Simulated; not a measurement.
**Mo: biaxial against axial strain**

This session takes Mo and sets out to map the energy over biaxial and axial strain.

The COD entry's cell or inner coordinates are ideal or old and differ from later refinements, so a difference from it is no clean test against experiment.

Method: DFT r2SCAN, scalar-relativistic, plane waves, PAW.

### 1 The system as given

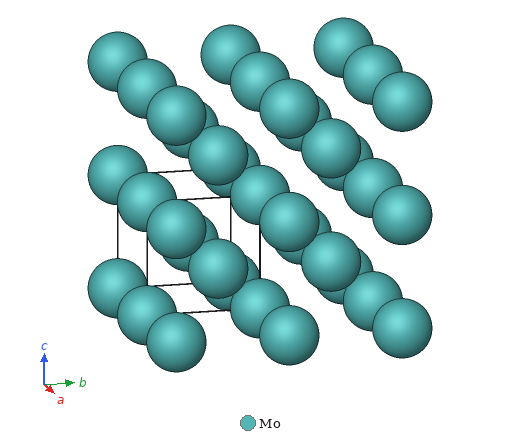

Start, viewed slightly off an axis; molybdenum teal. 2×2×2 cells are drawn. Atoms on the faces are drawn again on the opposite ones. The cell drawn here is the conventional one.

Structure file:

```xyz
1
Lattice="-1.5710 1.5710 1.5710 1.5710 -1.5710 1.5710 1.5710 1.5710 -1.5710" Properties=species:S:1:pos:R:3 pbc="T T T"
Mo    0.0000    0.0000    0.0000
```

No relaxation comes first: the listed cell is the starting point.

### 2 Zero of energy

Reference values: F = -4967.5985 eV; pressure 2.35 GPa; largest force 0.000 eV/Å; gap on the mesh none (metal). It was computed beforehand with the settings of the runs below.

### 3 Setting up biaxial against axial strain

The cell is strained by p along both x and y and by q along z, with fractional coordinates fixed.

### 4 At p = -0.080, q = -0.080

The input, input.yaml:

```yaml
crystal:
  lattice:
    - [-1.44532, 1.44532, 1.44532]
    - [1.44532, -1.44532, 1.44532]
    - [1.44532, 1.44532, -1.44532]
  atoms:
    - { symbol: Mo, position: [0.0, 0.0, 0.0] }
basis:
  ecutwfc: 500
kpoints:
  mp_grid: { grid: [22, 22, 22] }
hamiltonian:
  xc: r2scan
scf:
  occupations: { method: gaussian, width: 0.15 }
output:
  forces: true
  stress: true
  eigenvalues: true
```

Started as:

```bash
$ dft run input.yaml --threads 1 --pin off --max-ram 2560MiB --backend cpu --events-out ev --progress --plain --runs-dir out
```

The program printed, shortened:

```text
Warning: RAYON_NUM_THREADS=1 ignored (pool sized by the plan → 1); use --threads N
[...]
Pseudopotentials: kind: paw
Pseudopotential: Mo, paw, valence charge 14, recommended cutoff 500 eV (meta_gga), Mo.paw
Functional definition: r2SCAN
[...]
Crystal: 1 atoms, lattice volume = 12.077 Å³
Basis set: ecut = 500 eV, 321 PW (Γ), exchange–correlation on 80×80×80 points (64 copies of the dense FFT grid, shifted against one another)
Bands: 11, of which v1, the nominal top of the filled ones, is band 7 counted from 1 (6 counted from 0)
Symmetry: 48 space group operations
Space group: Im-3m (ITA 229), of the structure as read, at distance tolerance 2.3e-5 Å
k-points: 328 of 10648
[...]
SCF converged after 6 iterations
Free energy (F): -4966.542148 eV
[...]
E sigma→0 (E₀):  -4966.539814 eV
Entropy (-TS):   -0.004668 eV (-4.668 meV/atom)
Fermi energy:    28.257476 eV
[...]
--- Forces (eV/Å), atoms counted from 1 ---
  atom   1  Mo    -0.00000000     0.00000000    -0.00000000
[...]
--- Stress (GPa, compression-positive) ---
      118.067805       0.000000      -0.000000
        0.000000     118.067805      -0.000000
        0.000000       0.000000     118.067805
  P = ⅓ Tr σ = 118.0678 GPa (1180.678 kbar)
--- Band table (eV; the first three rows and the last of 328) ---
  k-point 0: bands = ["-35.3795", "-6.8632", "-6.8632", "-6.8632", "20.0227", "26.1219", "26.1219", "26.1219", "30.4895", "30.4895", "43.6244"]
[...]
```

It took 3.8 s on 1 thread of Intel Xeon Platinum 8488C (Sapphire Rapids), shared host; peak memory 0.4 GiB.

### 5 Point p = -0.080, q = 0.000

Changes to input.yaml since step 4:

```diff
@@ -2,5 +2,5 @@
   lattice:
-    - [-1.44532, 1.44532, 1.44532]
-    - [1.44532, -1.44532, 1.44532]
-    - [1.44532, 1.44532, -1.44532]
+    - [-1.44532, 1.44532, 1.571]
+    - [1.44532, -1.44532, 1.571]
+    - [1.44532, 1.44532, -1.571]
   atoms:
```

Started as:

```bash
$ dft run input.yaml --threads 1 --pin off --max-ram 2560MiB --backend cpu --events-out ev --progress --plain --runs-dir out
```

The program printed, shortened:

```text
[...]
SCF converged after 6 iterations
Free energy (F): -4967.055209 eV
[...]
E sigma→0 (E₀):  -4967.051841 eV
Entropy (-TS):   -0.006736 eV (-6.736 meV/atom)
Fermi energy:    25.750185 eV
[...]
--- Forces (eV/Å), atoms counted from 1 ---
  atom   1  Mo     0.00000000    -0.00000000     0.00000000
[...]
--- Stress (GPa, compression-positive) ---
       80.387474       0.000000       0.000000
        0.000000      80.387474       0.000000
        0.000000      -0.000000      45.272079
  P = ⅓ Tr σ = 68.6823 GPa (686.823 kbar)
--- Band table (eV; the first three rows and the last of 834) ---
  k-point 0: bands = ["-37.6713", "-9.5629", "-9.5596", "-9.5596", "17.6316", "23.5730", "23.5730", "24.7651", "27.0050", "28.5879", "40.0312"]
[...]
```

Run time: 8.8 s. Hardware: 1 thread of Intel Xeon Platinum 8488C (Sapphire Rapids), shared host; peak memory 0.49 GiB.

### 6 Point p = -0.080, q = 0.080

Changes to input.yaml since step 5:

```diff
@@ -2,5 +2,5 @@
   lattice:
-    - [-1.44532, 1.44532, 1.571]
-    - [1.44532, -1.44532, 1.571]
-    - [1.44532, 1.44532, -1.571]
+    - [-1.44532, 1.44532, 1.69668]
+    - [1.44532, -1.44532, 1.69668]
+    - [1.44532, 1.44532, -1.69668]
   atoms:
```

Started as:

```bash
$ dft run input.yaml --threads 1 --pin off --max-ram 2560MiB --backend cpu --events-out ev --progress --plain --runs-dir out
```

The program printed, shortened:

```text
[...]
SCF converged after 6 iterations
Free energy (F): -4967.208728 eV
[...]
E sigma→0 (E₀):  -4967.203948 eV
Entropy (-TS):   -0.009560 eV (-9.560 meV/atom)
Fermi energy:    23.538229 eV
[...]
--- Forces (eV/Å), atoms counted from 1 ---
  atom   1  Mo     0.00000000    -0.00000000     0.00000000
[...]
--- Stress (GPa, compression-positive) ---
       49.436233       0.000000       0.000000
        0.000000      49.436233      -0.000000
        0.000000      -0.000000       7.254314
  P = ⅓ Tr σ = 35.3756 GPa (353.756 kbar)
--- Band table (eV; the first three rows and the last of 834) ---
  k-point 0: bands = ["-39.6843", "-11.8787", "-11.8787", "-11.8552", "15.6579", "21.5874", "21.5874", "23.5376", "24.0578", "26.5026", "37.2077"]
[...]
```

Run time: 10 s. Hardware: 1 thread of Intel Xeon Platinum 8488C (Sapphire Rapids), shared host; peak memory 0.5 GiB.

### 7 At p = 0.000, q = -0.080

The input, input.yaml:

```yaml
crystal:
  lattice:
    - [-1.571, 1.571, 1.44532]
    - [1.571, -1.571, 1.44532]
    - [1.571, 1.571, -1.44532]
  atoms:
    - { symbol: Mo, position: [0.0, 0.0, 0.0] }
basis:
  ecutwfc: 500
kpoints:
  mp_grid: { grid: [22, 22, 22] }
hamiltonian:
  xc: r2scan
scf:
  occupations: { method: gaussian, width: 0.15 }
output:
  forces: true
  stress: true
  eigenvalues: true
  write_density: true
  write_potential: true
  elf: true
  volumetric_format: npy
```

Started as:

```bash
$ dft run input.yaml --threads 1 --pin off --max-ram 2560MiB --backend cpu --events-out ev --progress --plain --runs-dir out
```

The program printed, shortened:

```text
[...]
SCF converged after 6 iterations
Free energy (F): -4967.397800 eV
[...]
E sigma→0 (E₀):  -4967.394562 eV
Entropy (-TS):   -0.006477 eV (-6.477 meV/atom)
Fermi energy:    23.404973 eV
[...]
--- Forces (eV/Å), atoms counted from 1 ---
  atom   1  Mo    -0.00000000    -0.00000000    -0.00000000
[...]
--- Stress (GPa, compression-positive) ---
       20.148978       0.000000      -0.000000
        0.000000      20.148978      -0.000000
        0.000000       0.000000      52.905766
  P = ⅓ Tr σ = 31.0679 GPa (310.679 kbar)
--- Band table (eV; the first three rows and the last of 834) ---
  k-point 0: bands = ["-39.8867", "-12.1022", "-12.1022", "-12.0527", "15.4938", "21.0506", "22.2642", "22.2642", "24.5780", "26.1604", "38.2804"]
[...]
```

It took 16 s on 1 thread of Intel Xeon Platinum 8488C (Sapphire Rapids), shared host; peak memory 0.48 GiB.

Axes a, b and c in the maps are those of this run's conventional cell (a, b, c = 3.142, 3.142, 2.891 Å).

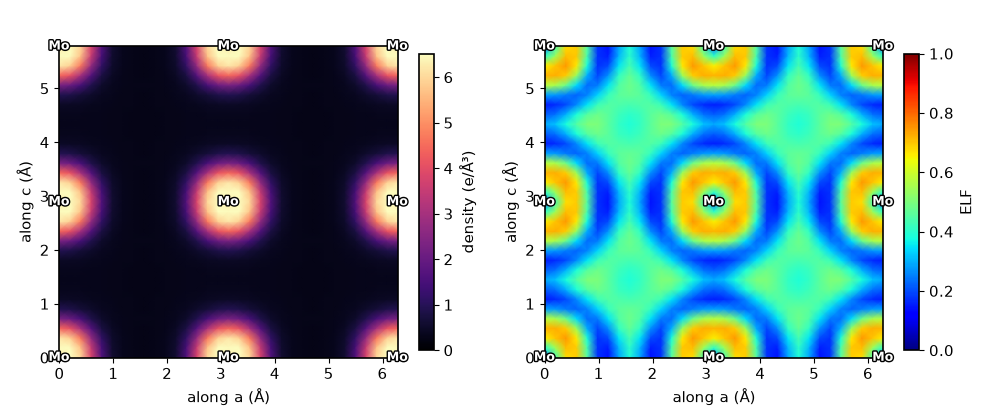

Density (left) and ELF (right) in a lattice plane of the grid's cell (edges 3.14 and 2.89 Å, at 0.000 of the third edge), which holds Mo. Only atoms in the plane are labelled. Both are smooth fields of the valence electrons: close to the nuclei they are not physical.

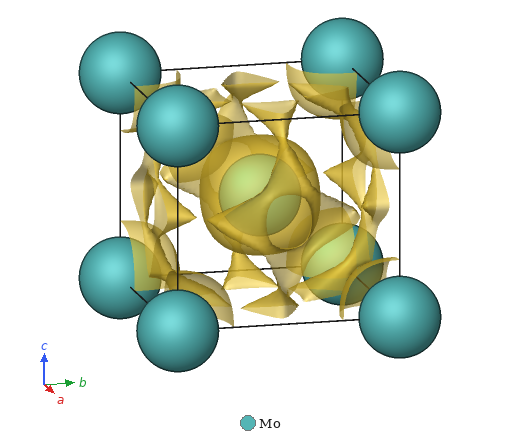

Surface of ELF = 0.44, drawn in one cell.

The highest ELF values outside the cores: 0.50 between the atoms, 1.7 Å from Mo.

### 8 Point p = 0.000, q = 0.080

The input, input.yaml:

```yaml
crystal:
  lattice:
    - [-1.571, 1.571, 1.69668]
    - [1.571, -1.571, 1.69668]
    - [1.571, 1.571, -1.69668]
  atoms:
    - { symbol: Mo, position: [0.0, 0.0, 0.0] }
basis:
  ecutwfc: 500
kpoints:
  mp_grid: { grid: [22, 22, 22] }
hamiltonian:
  xc: r2scan
scf:
  occupations: { method: gaussian, width: 0.15 }
output:
  forces: true
  stress: true
  eigenvalues: true
```

Started as:

```bash
$ dft run input.yaml --threads 1 --pin off --max-ram 2560MiB --backend cpu --events-out ev --progress --plain --runs-dir out
```

The program printed, shortened:

```text
[...]
SCF converged after 6 iterations
Free energy (F): -4967.484949 eV
[...]
E sigma→0 (E₀):  -4967.481324 eV
Entropy (-TS):   -0.007251 eV (-7.251 meV/atom)
Fermi energy:    19.405918 eV
[...]
--- Forces (eV/Å), atoms counted from 1 ---
  atom   1  Mo     0.00000000    -0.00000000    -0.00000000
[...]
--- Stress (GPa, compression-positive) ---
       -8.901451       0.000000       0.000000
        0.000000      -8.901451      -0.000000
        0.000000      -0.000000     -28.674006
  P = ⅓ Tr σ = -15.4923 GPa (-154.923 kbar)
--- Band table (eV; the first three rows and the last of 834) ---
  k-point 0: bands = ["-43.8405", "-16.4565", "-16.4467", "-16.4467", "11.9971", "17.8910", "17.8910", "18.7059", "20.6158", "21.6291", "33.7408"]
[...]
```

Wall time 17 s (1 thread of Intel Xeon Platinum 8488C (Sapphire Rapids), shared host); peak memory 0.55 GiB.

### 9 p = 0.080, q = -0.080

Changes to input.yaml since step 8:

```diff
@@ -2,5 +2,5 @@
   lattice:
-    - [-1.571, 1.571, 1.69668]
-    - [1.571, -1.571, 1.69668]
-    - [1.571, 1.571, -1.69668]
+    - [-1.69668, 1.69668, 1.44532]
+    - [1.69668, -1.69668, 1.44532]
+    - [1.69668, 1.69668, -1.44532]
   atoms:
```

Started as:

```bash
$ dft run input.yaml --threads 1 --pin off --max-ram 2560MiB --backend cpu --events-out ev --progress --plain --runs-dir out
```

The program printed, shortened:

```text
[...]
SCF converged after 6 iterations
Free energy (F): -4967.319950 eV
[...]
E sigma→0 (E₀):  -4967.315190 eV
Entropy (-TS):   -0.009521 eV (-9.521 meV/atom)
Fermi energy:    19.467933 eV
[...]
--- Forces (eV/Å), atoms counted from 1 ---
  atom   1  Mo     0.00000000    -0.00000000     0.00000000
[...]
--- Stress (GPa, compression-positive) ---
      -22.885378       0.000000      -0.000000
        0.000000     -22.885378      -0.000000
       -0.000000      -0.000000       9.929317
  P = ⅓ Tr σ = -11.9471 GPa (-119.471 kbar)
--- Band table (eV; the first three rows and the last of 834) ---
  k-point 0: bands = ["-43.6522", "-16.2926", "-16.2926", "-16.1524", "12.1417", "17.1383", "19.1852", "19.1852", "19.8479", "22.3057", "33.9832"]
[...]
```

Wall time 17 s (1 thread of Intel Xeon Platinum 8488C (Sapphire Rapids), shared host); peak memory 0.56 GiB.

### 10 p = 0.080, q = 0.000

Changes to input.yaml since step 9:

```diff
@@ -2,5 +2,5 @@
   lattice:
-    - [-1.69668, 1.69668, 1.44532]
-    - [1.69668, -1.69668, 1.44532]
-    - [1.69668, 1.69668, -1.44532]
+    - [-1.69668, 1.69668, 1.571]
+    - [1.69668, -1.69668, 1.571]
+    - [1.69668, 1.69668, -1.571]
   atoms:
```

Started as:

```bash
$ dft run input.yaml --threads 1 --pin off --max-ram 2560MiB --backend cpu --events-out ev --progress --plain --runs-dir out
```

The program printed, shortened:

```text
Warning: RAYON_NUM_THREADS=1 ignored (pool sized by the plan → 1); use --threads N
[...]
Pseudopotentials: kind: paw
Pseudopotential: Mo, paw, valence charge 14, recommended cutoff 500 eV (meta_gga), Mo.paw
Functional definition: r2SCAN
[...]
Crystal: 1 atoms, lattice volume = 18.090 Å³
Basis set: ecut = 500 eV, 457 PW (Γ), exchange–correlation on 96×96×96 points (64 copies of the dense FFT grid, shifted against one another)
[...]
Fermi energy:    17.663758 eV
[...]
--- Forces (eV/Å), atoms counted from 1 ---
  atom   1  Mo    -0.00000000     0.00000000     0.00000000
[...]
--- Stress (GPa, compression-positive) ---
      -34.395283      -0.000000       0.000000
       -0.000000     -34.395283       0.000000
        0.000000       0.000000     -16.425396
  P = ⅓ Tr σ = -28.4053 GPa (-284.053 kbar)
--- Band table (eV; the first three rows and the last of 834) ---
  k-point 0: bands = ["-45.5878", "-18.3396", "-18.3396", "-18.3048", "10.5673", "16.0038", "16.8331", "16.8331", "18.7670", "19.7798", "32.3445"]
[...]
```

Wall time 13 s (1 thread of Intel Xeon Platinum 8488C (Sapphire Rapids), shared host); peak memory 0.57 GiB.

### 11 p = 0.080, q = 0.080

Changes to input.yaml since step 10:

```diff
@@ -2,5 +2,5 @@
   lattice:
-    - [-1.69668, 1.69668, 1.571]
-    - [1.69668, -1.69668, 1.571]
-    - [1.69668, 1.69668, -1.571]
+    - [-1.69668, 1.69668, 1.69668]
+    - [1.69668, -1.69668, 1.69668]
+    - [1.69668, 1.69668, -1.69668]
   atoms:
```

Started as:

```bash
$ dft run input.yaml --threads 1 --pin off --max-ram 2560MiB --backend cpu --events-out ev --progress --plain --runs-dir out
```

The program printed, shortened:

```text
[...]
SCF converged after 6 iterations
Free energy (F): -4967.042425 eV
[...]
E sigma→0 (E₀):  -4967.038959 eV
Entropy (-TS):   -0.006931 eV (-6.931 meV/atom)
Fermi energy:    16.057411 eV
[...]
--- Forces (eV/Å), atoms counted from 1 ---
  atom   1  Mo    -0.00000000    -0.00000000    -0.00000000
[...]
--- Stress (GPa, compression-positive) ---
      -37.638164       0.000000      -0.000000
        0.000000     -37.638164       0.000000
       -0.000000       0.000000     -37.638164
  P = ⅓ Tr σ = -37.6382 GPa (-376.382 kbar)
--- Band table (eV; the first three rows and the last of 328) ---
  k-point 0: bands = ["-47.2343", "-20.0766", "-20.0766", "-20.0766", "9.2708", "15.0058", "15.0058", "15.0058", "17.5988", "17.5988", "31.0153"]
[...]
```

Wall time 9.4 s (1 thread of Intel Xeon Platinum 8488C (Sapphire Rapids), shared host); peak memory 0.46 GiB.

### 12 Point p = -0.080, q = -0.040

Changes to input.yaml since step 11:

```diff
@@ -2,5 +2,5 @@
   lattice:
-    - [-1.69668, 1.69668, 1.69668]
-    - [1.69668, -1.69668, 1.69668]
-    - [1.69668, 1.69668, -1.69668]
+    - [-1.44532, 1.44532, 1.50816]
+    - [1.44532, -1.44532, 1.50816]
+    - [1.44532, 1.44532, -1.50816]
   atoms:
```

Started as:

```bash
$ dft run input.yaml --threads 1 --pin off --max-ram 2560MiB --backend cpu --events-out ev --progress --plain --runs-dir out
```

The program printed, shortened:

```text
[...]
SCF converged after 6 iterations
Free energy (F): -4966.858087 eV
[...]
E sigma→0 (E₀):  -4966.855212 eV
Entropy (-TS):   -0.005749 eV (-5.749 meV/atom)
Fermi energy:    26.960186 eV
[...]
--- Forces (eV/Å), atoms counted from 1 ---
  atom   1  Mo     0.00000000     0.00000000     0.00000000
[...]
--- Stress (GPa, compression-positive) ---
       98.155453      -0.000000       0.000000
       -0.000000      98.155453       0.000000
       -0.000000      -0.000000      76.499942
  P = ⅓ Tr σ = 90.9369 GPa (909.369 kbar)
--- Band table (eV; the first three rows and the last of 834) ---
  k-point 0: bands = ["-36.5634", "-8.2715", "-8.2639", "-8.2639", "18.7665", "24.7651", "24.7651", "25.4243", "28.6717", "29.5661", "41.7167"]
[...]
```

Wall time 8.5 s (1 thread of Intel Xeon Platinum 8488C (Sapphire Rapids), shared host); peak memory 0.48 GiB.

### 13 p = -0.080, q = 0.040

The input, input.yaml:

```yaml
crystal:
  lattice:
    - [-1.44532, 1.44532, 1.63384]
    - [1.44532, -1.44532, 1.63384]
    - [1.44532, 1.44532, -1.63384]
  atoms:
    - { symbol: Mo, position: [0.0, 0.0, 0.0] }
basis:
  ecutwfc: 500
kpoints:
  mp_grid: { grid: [22, 22, 22] }
hamiltonian:
  xc: r2scan
scf:
  occupations: { method: gaussian, width: 0.15 }
output:
  forces: true
  stress: true
  eigenvalues: true
  write_density: true
  write_potential: true
  elf: true
  volumetric_format: npy
```

Started as:

```bash
$ dft run input.yaml --threads 1 --pin off --max-ram 2560MiB --backend cpu --events-out ev --progress --plain --runs-dir out
```

The program printed, shortened:

```text
Warning: RAYON_NUM_THREADS=1 ignored (pool sized by the plan → 1); use --threads N
[...]
Pseudopotentials: kind: paw
Pseudopotential: Mo, paw, valence charge 14, recommended cutoff 500 eV (meta_gga), Mo.paw
Functional definition: r2SCAN
[...]
Crystal: 1 atoms, lattice volume = 13.652 Å³
Basis set: ecut = 500 eV, 337 PW (Γ), exchange–correlation on 80×80×80 points (64 copies of the dense FFT grid, shifted against one another)
[...]
Fermi energy:    24.608554 eV
[...]
--- Forces (eV/Å), atoms counted from 1 ---
  atom   1  Mo     0.00000000    -0.00000000     0.00000000
[...]
--- Stress (GPa, compression-positive) ---
       64.765929       0.000000       0.000000
        0.000000      64.765929       0.000000
        0.000000       0.000000      21.974179
  P = ⅓ Tr σ = 50.5020 GPa (505.020 kbar)
--- Band table (eV; the first three rows and the last of 834) ---
  k-point 0: bands = ["-38.7103", "-10.7614", "-10.7614", "-10.7552", "16.6000", "22.5199", "22.5199", "24.1373", "25.4731", "27.5618", "38.5366"]
[...]
```

It took 12 s on 1 thread of Intel Xeon Platinum 8488C (Sapphire Rapids), shared host; peak memory 0.49 GiB.

Axes a, b and c in the maps are those of this run's conventional cell (a, b, c = 2.891, 2.891, 3.268 Å).

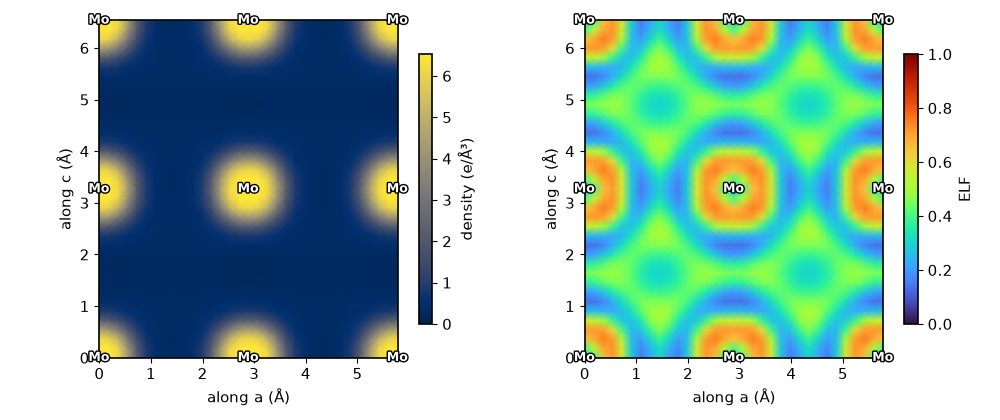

Density (left) and ELF (right) in a lattice plane of the grid's cell (edges 2.89 and 3.27 Å, at 0.000 of the third edge), which holds Mo. Only atoms in the plane are labelled. Both are smooth fields of the valence electrons: close to the nuclei they are not physical.

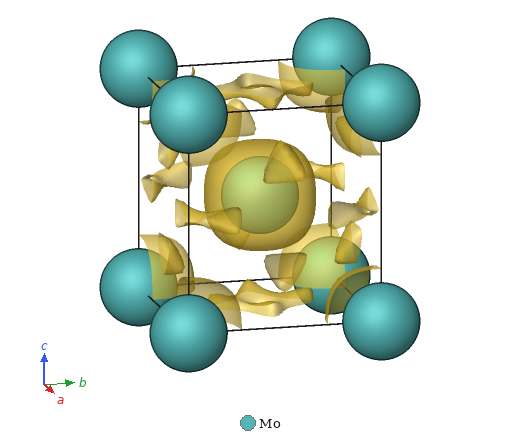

Surface of ELF = 0.45, drawn in one cell.

Outside the cores ELF peaks at 0.51 between the atoms, 1.6 Å from Mo.

### 14 Point p = -0.040, q = -0.080

The input, input.yaml:

```yaml
crystal:
  lattice:
    - [-1.50816, 1.50816, 1.44532]
    - [1.50816, -1.50816, 1.44532]
    - [1.50816, 1.50816, -1.44532]
  atoms:
    - { symbol: Mo, position: [0.0, 0.0, 0.0] }
basis:
  ecutwfc: 500
kpoints:
  mp_grid: { grid: [22, 22, 22] }
hamiltonian:
  xc: r2scan
scf:
  occupations: { method: gaussian, width: 0.15 }
output:
  forces: true
  stress: true
  eigenvalues: true
```

Started as:

```bash
$ dft run input.yaml --threads 1 --pin off --max-ram 2560MiB --backend cpu --events-out ev --progress --plain --runs-dir out
```

The program printed, shortened:

```text
Warning: RAYON_NUM_THREADS=1 ignored (pool sized by the plan → 1); use --threads N
[...]
Pseudopotentials: kind: paw
Pseudopotential: Mo, paw, valence charge 14, recommended cutoff 500 eV (meta_gga), Mo.paw
Functional definition: r2SCAN
[...]
Crystal: 1 atoms, lattice volume = 13.150 Å³
Basis set: ecut = 500 eV, 337 PW (Γ), exchange–correlation on 80×80×80 points (64 copies of the dense FFT grid, shifted against one another)
[...]
Fermi energy:    25.695309 eV
[...]
--- Forces (eV/Å), atoms counted from 1 ---
  atom   1  Mo    -0.00000000     0.00000000     0.00000000
[...]
--- Stress (GPa, compression-positive) ---
       60.237621       0.000000       0.000000
        0.000000      60.237621       0.000000
       -0.000000       0.000000      81.320974
  P = ⅓ Tr σ = 67.2654 GPa (672.654 kbar)
--- Band table (eV; the first three rows and the last of 834) ---
  k-point 0: bands = ["-37.7295", "-9.6310", "-9.6310", "-9.6111", "17.5798", "23.4162", "24.0802", "24.0802", "27.3694", "28.2635", "40.7949"]
[...]
```

Wall time 8.7 s (1 thread of Intel Xeon Platinum 8488C (Sapphire Rapids), shared host); peak memory 0.49 GiB.

### 15 Point p = -0.040, q = 0.000

Changes to input.yaml since step 14:

```diff
@@ -2,5 +2,5 @@
   lattice:
-    - [-1.50816, 1.50816, 1.44532]
-    - [1.50816, -1.50816, 1.44532]
-    - [1.50816, 1.50816, -1.44532]
+    - [-1.50816, 1.50816, 1.571]
+    - [1.50816, -1.50816, 1.571]
+    - [1.50816, 1.50816, -1.571]
   atoms:
```

Started as:

```bash
$ dft run input.yaml --threads 1 --pin off --max-ram 2560MiB --backend cpu --events-out ev --progress --plain --runs-dir out
```

The program printed, shortened:

```text
[...]
SCF converged after 6 iterations
Free energy (F): -4967.465829 eV
[...]
E sigma→0 (E₀):  -4967.462916 eV
Entropy (-TS):   -0.005826 eV (-5.826 meV/atom)
Fermi energy:    23.369967 eV
[...]
--- Forces (eV/Å), atoms counted from 1 ---
  atom   1  Mo     0.00000000    -0.00000000    -0.00000000
[...]
--- Stress (GPa, compression-positive) ---
       34.921445       0.000000      -0.000000
        0.000000      34.921445      -0.000000
        0.000000       0.000000      18.965266
  P = ⅓ Tr σ = 29.6027 GPa (296.027 kbar)
--- Band table (eV; the first three rows and the last of 834) ---
  k-point 0: bands = ["-39.9381", "-12.1485", "-12.1410", "-12.1410", "15.4461", "21.5756", "21.5756", "22.1186", "25.0271", "25.7401", "38.1953"]
[...]
```

Wall time 9.1 s (1 thread of Intel Xeon Platinum 8488C (Sapphire Rapids), shared host); peak memory 0.5 GiB.

(Continued in part 2 of 2.)
